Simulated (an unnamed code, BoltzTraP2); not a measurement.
# MnCl2 (Scacchite): deformation potentials from strained cells

Aim: how do the band edges of MnCl2 (Scacchite) move and split under small strains? The cell was relaxed beforehand at this level; its volume lies 4.4 % over that of the starting entry.

Program: the unnamed code. Level of theory: DFT PBEsol, scalar-relativistic, plane waves, PAW. Results are calculated unless marked as measured.

The database entry behind the starting cell has ideal inner coordinates that were not refined, so it need not match the best structure at ambient conditions.

### Step 1. Set-up

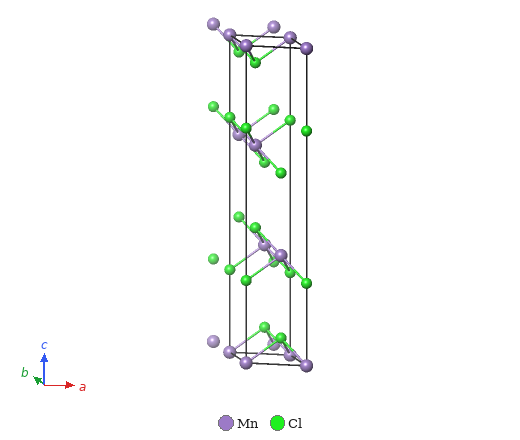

The starting structure, seen slightly off an axis (manganese light purple, chlorine green). 1×2×1 cells are drawn. This picture shows the conventional cell, with its axes. Bonds to atoms that aren't drawn are left out. Some periodic images of atoms are drawn too.

### Step 2. Tight relaxation

The runs that follow take small differences, which need a base closer to rest than an ordinary relaxation gives.

input.yaml

```yaml
crystal:
  lattice:
    - [1.8174838969, 1.049324996, 6.2517730018]
    - [-1.8174838969, 1.049324996, 6.2517730018]
    - [0.0, -2.0986494553, 6.2517730919]
  atoms:
    - { symbol: Mn, position: [1.0, 0.0, 0.0], spin: 4.76 }
    - { symbol: Cl, position: [0.2599423109, 0.2599423109, 0.2599423109], spin: 0.14 }
    - { symbol: Cl, position: [0.7400576891, 0.7400576891, 0.7400576891], spin: 0.14 }
kpoints:
  mp_grid: { grid: [9, 9, 9] }
hamiltonian:
  xc: pbesol
scf:
  occupations: { method: gaussian, width: 0.02 }
output:
  forces: true
  stress: true
  eigenvalues: true
  populations: true
magnetization:
  spin_polarized: true
relax:
  adjacent_minimum: "off"
  f_tol: 0.001
  max_steps: 60
  cell: { stress_tol: 0.01 }
```

Command:

```bash
> dft run input.yaml --threads 2 --pin off --max-ram 5120MiB --backend cpu --events-out ev --progress --plain --runs-dir out
```

Numbers of over 12 decimals in the logs are rounded to 6 here.

Log:

```text
[...]
atoms:
    - { symbol: Mn, position: [1.0, 5.551115123125783e-17, 0.0] }
    - { symbol: Cl, position: [0.2599423109, 0.2599423109, 0.2599423109] }
    - { symbol: Cl, position: [0.7400576891, 0.7400576891, 0.7400576891] }
--- Löwdin populations: 3 sites ---
  site symbol       q [e]    m [muB]
     0     Mn     13.8823     4.6215
     1     Cl      7.4806     0.1716
     2     Cl      7.4806     0.1716
  spilling = 0.005395 (of n_electrons = 29.000000)
[key lines of the parts left out:]
SCF converged after 8 iterations
Magnetization: 5.0000 μB (17.0000 up, 12.0000 down)
Free energy (F): -5993.342539 eV
Fermi energy:    5.220108 eV
P = ⅓ Tr σ = 0.0025 GPa (0.025 kbar)
```

The job ended after 16 s (2 threads of Arm Neoverse V2, shared host; peak memory 0.5 GiB).

Little changed from the start: no atom moved by 0.005 Å and no cell edge by 0.1 %.

Numbers from this step:

| Quantity | Value |
| --- | --- |
| free energy | -5993.3425 eV |
| magnetization | 5.000 μB |
| absolute magnetization | 5.000 μB |
| site moments | 4.331, 0.1233, 0.1233 μB |
| pressure | 0.002549 GPa |
| energy per atom | -1997.7808 eV |
| volume per atom | 23.85 Å³ |
| gap by spin | 3.295, 3.492 eV |
| VBM k | 0.4444, 0.4444, 0.4444 |
| CBM k | 0.1111, -0.4444, -0.4444 |
| gap on the ground-state mesh | 1.473 eV |
| direct gap on the ground-state mesh | 1.546 eV |

### Step 3. Curvature at the band edges

Central differences along 13 directions give the curvature at each extremum. Two step lengths are used, which the caption names.

input.yaml, the sections that differ from step 2:

```yaml
scf:
  occupations: { method: gaussian, width: 0.01 }
  n_extra_bands: 9
output:
  eigenvalues: true
  populations: true
  eigenstates:
    kpoints:
      - [0.0, -0.5, -0.5]
      - [0.002314092, -0.502314092, -0.5]
      - [0.001336042, -0.498663958, -0.502672083]
      - [0.007960005, -0.492039995, -0.492039995]
      - [0.002581035, -0.500691586, -0.501889448]
      - [0.000691586, -0.502581035, -0.498110552]
      - [0.007264884, -0.496007737, -0.494371427]
      - [-0.003992263, -0.507264884, -0.505628573]
      [... 151 more points cut here ...]
checkpoint:
  read: start.run
  write: ck
  compress: false
  write_wavefunctions: false
  write_every: 100000
# crystal, kpoints, hamiltonian, magnetization: as in step 2
# relax: removed
```

Log:

```text
[...]
k-point 2 ↑: bands = [... 11 lower, 2.0679, 2.4261, 2.7847, 2.9628, 4.0064, 4.3206, 9.2566, 10.5678, ... 5 higher]
  k-point 84 ↓: bands = [... 11 lower, 2.2487, 6.3286, 6.4618, 6.7106, 7.3970, 7.5512, 10.1176, 10.4977, ... 5 higher]
--- Löwdin populations: 3 sites ---
  site symbol       q [e]    m [muB]
     0     Mn     13.8823     4.6215
     1     Cl      7.4806     0.1716
     2     Cl      7.4806     0.1716
  spilling = 0.005395 (of n_electrons = 29.000000)
[key lines of the parts left out:]
SCF converged after 2 iterations
Magnetization: 5.0000 μB (17.0000 up, 12.0000 down)
Free energy (F): -5993.342549 eV
Fermi energy:    5.220152 eV
```

Elapsed: 11 s, on 2 threads; peak memory 0.47 GiB.

Numbers from this step:

```
gap                             : 1.458 eV
least direct gap at the extrema : 1.523 eV
```

Principal masses from central differences at 0.008 and 0.03 1/Å; none where several bands meet, where no mass tensor could be fitted or where the gap at the point is too small for a parabola. Band extrema:

| band | point | k1 | k2 | k3 | valleys in the zone | degeneracy | E - E_VBM (eV) | direct gap there (eV) | m1 (m_e) | m2 (m_e) | m3 (m_e) | DOS mass of one valley (m_e) | conductivity mass (m_e) | non-parabolicity (1/eV) |
| --- | --- | --- | --- | --- | --- | --- | --- | --- | --- | --- | --- | --- | --- | --- |
| conduction | F | 0 | -0.5 | -0.5 | 3 | 1 | 1.458 | 1.523 | 0.75 | 2.49 | 5.73 | 2.2 | 1.57 | - |
| valence | T | -0.5 | -0.5 | -0.5 | 1 | 2 | 0 | 1.866 | - | - | - | - | - | - |
| valence | F | 0 | -0.5 | -0.5 | 3 | 1 | -0.0651 | 1.523 | 0.884 | 5.53 | 7.74 | 3.36 | 2.08 | - |

The refined gap is 1.458 eV, 15 meV under the value on the ground-state mesh, which misses an extremum.

### Step 4. Strained cell: uniform, +0.5 %

Uniform scaling of the cell gives the volume potentials and the stiffness against it.

The cell differs from the one that the last finished run ended in (a 6.595 → 6.628 Å, b 6.595 → 6.628 Å, c 6.595 → 6.628 Å).

input.yaml

```yaml
crystal:
  lattice:
    - [1.8265713164, 1.054571621, 6.2830318668]
    - [-1.8265713164, 1.054571621, 6.2830318668]
    - [0.0, -2.1091427026, 6.2830319574]
  atoms:
    - { symbol: Mn, position: [1.0, 0.0, 0.0], spin: 4.76 }
    - { symbol: Cl, position: [0.2599423109, 0.2599423109, 0.2599423109], spin: 0.14 }
    - { symbol: Cl, position: [0.7400576891, 0.7400576891, 0.7400576891], spin: 0.14 }
kpoints:
  mp_grid: { grid: [9, 9, 9] }
hamiltonian:
  xc: pbesol
scf:
  occupations: { method: gaussian, width: 0.01 }
  n_extra_bands: 7
output:
  forces: true
  stress: true
  eigenvalues: true
  populations: true
  eigenstates:
    kpoints: [[0.0, 0.5, 0.5], [0.5, 0.0, 0.5], [0.5, 0.5, 0.0], [0.5, 0.5, 0.5]]
  write_potential: true
  volumetric_format: npy
magnetization:
  spin_polarized: true
relax:
  adjacent_minimum: "off"
  f_tol: 0.002
  max_steps: 30
```

Log:

```text
[...]
atoms:
    - { symbol: Mn, position: [1.0, 5.551115123125783e-17, -5.551115123125783e-17] }
    - { symbol: Cl, position: [0.260757, 0.260757, 0.260757] }
    - { symbol: Cl, position: [0.739243, 0.739243, 0.739243] }
--- Löwdin populations: 3 sites ---
  site symbol       q [e]    m [muB]
     0     Mn     13.8786     4.6260
     1     Cl      7.4830     0.1694
     2     Cl      7.4830     0.1694
  spilling = 0.005358 (of n_electrons = 29.000000)
[key lines of the parts left out:]
SCF converged after 6 iterations
Magnetization: 5.0000 μB (17.0000 up, 12.0000 down)
Free energy (F): -5993.341689 eV
Fermi energy:    5.068801 eV
P = ⅓ Tr σ = -0.2547 GPa (-2.547 kbar)
```

Elapsed: 25 s, on 2 threads; peak memory 0.5 GiB.

Step by step:

| step | energy less that of the first step (eV) | largest force component (eV/Å) |
| --- | --- | --- |
| 1 | 0.0000 | 0.1010 |
| 2 | -0.0015 | 0.0103 |
| 3 | -0.0016 | 0.0000 |

Forces are held to the 12 operations that the run works with; a distortion that breaks them can't arise in this run.

The atoms that moved most (Å):

| atom | dx | dy | dz | length |
| --- | --- | --- | --- | --- |
| Cl3 | 0.000 | 0.000 | -0.015 | 0.015 |
| Cl2 | 0.000 | 0.000 | 0.015 | 0.015 |

The relaxed structure:

```
Mn Cl
1.0
     1.82657    1.05457    6.28303
    -1.82657    1.05457    6.28303
     0.00000   -2.10914    6.28303
Mn Cl
1 2
Direct
  0.00000 0.00000 0.00000
  0.26076 0.26076 0.26076
  0.73924 0.73924 0.73924
```

From the run's Fermi level; bands 1 to 29 are filled; both spin channels merged, filled and empty levels each in order. Levels at the listed points:

| k1 | k2 | k3 | band 27 (eV) | band 28 (eV) | band 29 (eV) | band 30 (eV) | band 31 (eV) | band 32 (eV) |
| --- | --- | --- | --- | --- | --- | --- | --- | --- |
| 0 | 0.5 | 0.5 | -2.502 | -0.8535 | -0.8231 | 0.7427 | 1.698 | 1.724 |
| 0.5 | 0 | 0.5 | -2.502 | -0.8535 | -0.8231 | 0.7427 | 1.698 | 1.724 |
| 0.5 | 0.5 | 0 | -2.502 | -0.8535 | -0.8231 | 0.7427 | 1.698 | 1.724 |
| 0.5 | 0.5 | 0.5 | -2.436 | -0.7551 | -0.7551 | 1.123 | 1.123 | 1.402 |

The pressure is -0.25 GPa.

### Step 5. Strained cell: uniform, -0.5 %

The opposite sign, so that central differences cancel the even orders.

The cell differs from the one that the last finished run ended in (a 6.628 → 6.562 Å, b 6.628 → 6.562 Å, c 6.628 → 6.562 Å).

input.yaml, as its differences from that of step 4:

```diff
@@ -2,5 +2,5 @@
   lattice:
-    - [1.8265713164, 1.054571621, 6.2830318668]
-    - [-1.8265713164, 1.054571621, 6.2830318668]
-    - [0.0, -2.1091427026, 6.2830319574]
+    - [1.8083964774, 1.044078371, 6.2205141368]
+    - [-1.8083964774, 1.044078371, 6.2205141368]
+    - [0.0, -2.088156208, 6.2205142264]
   atoms:
```

Log:

```text
[...]
Crystal: 3 atoms, lattice volume = 70.470 Å³
Basis set: ecut = 420 eV, 1371 PW (Γ), FFT grids on a1−a2, a2, −a2+a3, exchange–correlation on 50×90×50 points (8 copies of the dense FFT grid, shifted against one another)
Bands: 22, of which v1, the nominal top of the filled ones, is band 15 counted from 1 (14 counted from 0)
[...]
atoms:
    - { symbol: Mn, position: [1.0, 5.551115123125783e-17, -5.551115123125783e-17] }
    - { symbol: Cl, position: [0.259136, 0.259136, 0.259136] }
    - { symbol: Cl, position: [0.740864, 0.740864, 0.740864] }
--- Löwdin populations: 3 sites ---
  site symbol       q [e]    m [muB]
     0     Mn     13.8861     4.6168
     1     Cl      7.4782     0.1739
     2     Cl      7.4782     0.1739
  spilling = 0.005434 (of n_electrons = 29.000000)
[key lines of the parts left out:]
SCF converged after 5 iterations
Magnetization: 5.0000 μB (17.0000 up, 12.0000 down)
Free energy (F): -5993.341580 eV
Fermi energy:    5.374478 eV
P = ⅓ Tr σ = 0.2842 GPa (2.842 kbar)
```

Run time: 27 s. Hardware: 2 threads; peak memory 0.49 GiB.

Step by step:

| step | energy less that of the first step (eV) | largest force component (eV/Å) |
| --- | --- | --- |
| 1 | 0.0000 | 0.1043 |
| 2 | -0.0016 | 0.0036 |
| 3 | -0.0016 | 0.0036 |
| 4 | -0.0016 | 0.0000 |

Forces are held to the 12 operations that the run works with; a distortion that breaks them can't arise in this run.

The atoms that moved most (Å):

| atom | dx | dy | dz | length |
| --- | --- | --- | --- | --- |
| Cl3 | 0.000 | 0.000 | 0.015 | 0.015 |
| Cl2 | 0.000 | 0.000 | -0.015 | 0.015 |

Final coordinates:

```
Mn Cl
1.0
     1.80840    1.04408    6.22051
    -1.80840    1.04408    6.22051
     0.00000   -2.08816    6.22051
Mn Cl
1 2
Direct
  0.00000 0.00000 0.00000
  0.25914 0.25914 0.25914
  0.74086 0.74086 0.74086
```

From the run's Fermi level; bands 1 to 29 are filled; both spin channels merged, filled and empty levels each in order. Levels at the listed points:

| k1 | k2 | k3 | band 27 (eV) | band 28 (eV) | band 29 (eV) | band 30 (eV) | band 31 (eV) | band 32 (eV) |
| --- | --- | --- | --- | --- | --- | --- | --- | --- |
| 0 | 0.5 | 0.5 | -2.443 | -0.7775 | -0.774 | 0.7018 | 1.74 | 1.788 |
| 0.5 | 0 | 0.5 | -2.443 | -0.7775 | -0.774 | 0.7018 | 1.74 | 1.788 |
| 0.5 | 0.5 | 0 | -2.443 | -0.7775 | -0.774 | 0.7018 | 1.74 | 1.788 |
| 0.5 | 0.5 | 0.5 | -2.42 | -0.7155 | -0.7155 | 1.138 | 1.138 | 1.398 |

The pressure is 0.28 GPa.

### Step 6. Strained cell: along x, +0.5 %

A stretch along x gives the potentials and stresses for that axis.

input.yaml, as its differences from that of step 5:

```diff
@@ -2,5 +2,5 @@
   lattice:
-    - [1.8083964774, 1.044078371, 6.2205141368]
-    - [-1.8083964774, 1.044078371, 6.2205141368]
-    - [0.0, -2.088156208, 6.2205142264]
+    - [1.8265713164, 1.049324996, 6.2517730018]
+    - [-1.8265713164, 1.049324996, 6.2517730018]
+    - [0.0, -2.0986494553, 6.2517730919]
   atoms:
```

Log:

```text
[...]
Crystal: 3 atoms, lattice volume = 71.895 Å³
Basis set: ecut = 420 eV, 1379 PW (Γ), FFT grids on a1−a2, a2, −a2+a3, exchange–correlation on 50×90×50 points (8 copies of the dense FFT grid, shifted against one another)
Bands: 22, of which v1, the nominal top of the filled ones, is band 15 counted from 1 (14 counted from 0)
[...]
atoms:
    - { symbol: Mn, position: [1.0, 5.551115123125783e-17, -5.551115123125783e-17] }
    - { symbol: Cl, position: [0.260252, 0.260252, 0.260023] }
    - { symbol: Cl, position: [0.739748, 0.739748, 0.739977] }
--- Löwdin populations: 3 sites ---
  site symbol       q [e]    m [muB]
     0     Mn     13.8805     4.6237
     1     Cl      7.4818     0.1705
     2     Cl      7.4818     0.1705
  spilling = 0.005377 (of n_electrons = 29.000000)
[key lines of the parts left out:]
SCF converged after 5 iterations
Magnetization: 5.0000 μB (17.0000 up, 12.0000 down)
Free energy (F): -5993.342226 eV
Fermi energy:    5.172173 eV
P = ⅓ Tr σ = -0.1206 GPa (-1.206 kbar)
```

Elapsed: 59 s, on 2 threads; peak memory 0.72 GiB; 1.9 min of CPU time.

No atom moved by 0.005 Å in the relaxation.

From the run's Fermi level; bands 1 to 29 are filled; both spin channels merged, filled and empty levels each in order. Levels at the listed points:

| k1 | k2 | k3 | band 27 (eV) | band 28 (eV) | band 29 (eV) | band 30 (eV) | band 31 (eV) | band 32 (eV) |
| --- | --- | --- | --- | --- | --- | --- | --- | --- |
| 0 | 0.5 | 0.5 | -2.49 | -0.8409 | -0.8071 | 0.7285 | 1.704 | 1.739 |
| 0.5 | 0 | 0.5 | -2.49 | -0.8409 | -0.8071 | 0.7285 | 1.704 | 1.739 |
| 0.5 | 0.5 | 0 | -2.486 | -0.8249 | -0.8183 | 0.733 | 1.708 | 1.74 |
| 0.5 | 0.5 | 0.5 | -2.433 | -0.7519 | -0.7411 | 1.118 | 1.132 | 1.399 |

### Step 7. Strained cell: along x, -0.5 %

The opposite sign, so that central differences cancel the even orders.

input.yaml, as its differences from that of step 6:

```diff
@@ -2,4 +2,4 @@
   lattice:
-    - [1.8265713164, 1.049324996, 6.2517730018]
-    - [-1.8265713164, 1.049324996, 6.2517730018]
+    - [1.8083964774, 1.049324996, 6.2517730018]
+    - [-1.8083964774, 1.049324996, 6.2517730018]
     - [0.0, -2.0986494553, 6.2517730919]
```

Log:

```text
[...]
Crystal: 3 atoms, lattice volume = 71.180 Å³
Basis set: ecut = 420 eV, 1371 PW (Γ), FFT grids on a1−a2, a2, −a2+a3, exchange–correlation on 50×90×50 points (8 copies of the dense FFT grid, shifted against one another)
Bands: 22, of which v1, the nominal top of the filled ones, is band 15 counted from 1 (14 counted from 0)
[...]
atoms:
    - { symbol: Mn, position: [1.0, 1.1102230246251565e-16, 0.0] }
    - { symbol: Cl, position: [0.259660, 0.259660, 0.259808] }
    - { symbol: Cl, position: [0.740340, 0.740340, 0.740192] }
--- Löwdin populations: 3 sites ---
  site symbol       q [e]    m [muB]
     0     Mn     13.8841     4.6192
     1     Cl      7.4794     0.1727
     2     Cl      7.4794     0.1727
  spilling = 0.005414 (of n_electrons = 29.000000)
[key lines of the parts left out:]
SCF converged after 2 iterations
Magnetization: 5.0000 μB (17.0000 up, 12.0000 down)
Free energy (F): -5993.342201 eV
Fermi energy:    5.271645 eV
P = ⅓ Tr σ = 0.1302 GPa (1.302 kbar)
```

Wall time 53 s (2 threads); peak memory 0.72 GiB.

No atom moved by 0.005 Å in the relaxation.

From the run's Fermi level; bands 1 to 29 are filled; both spin channels merged, filled and empty levels each in order. Levels at the listed points:

| k1 | k2 | k3 | band 27 (eV) | band 28 (eV) | band 29 (eV) | band 30 (eV) | band 31 (eV) | band 32 (eV) |
| --- | --- | --- | --- | --- | --- | --- | --- | --- |
| 0 | 0.5 | 0.5 | -2.457 | -0.8033 | -0.7846 | 0.7136 | 1.728 | 1.773 |
| 0.5 | 0 | 0.5 | -2.457 | -0.8033 | -0.7846 | 0.7136 | 1.728 | 1.773 |
| 0.5 | 0.5 | 0 | -2.462 | -0.8069 | -0.7859 | 0.7089 | 1.726 | 1.768 |
| 0.5 | 0.5 | 0.5 | -2.426 | -0.7337 | -0.7221 | 1.125 | 1.14 | 1.399 |

(Part 1 of 2 ends here.)

[Launcher and loader lines and one remark on files are left out of these logs.]

[Logs are printed without paths, hosts, clocks, repeated set-up lines and the standing remarks that a program may print on its own settings, such as how far it seeks lower states.]

[Hosts, paths, dates, database ids (printed as entryN), source tags and the programs' standing remarks are cut or masked in the printed files.]
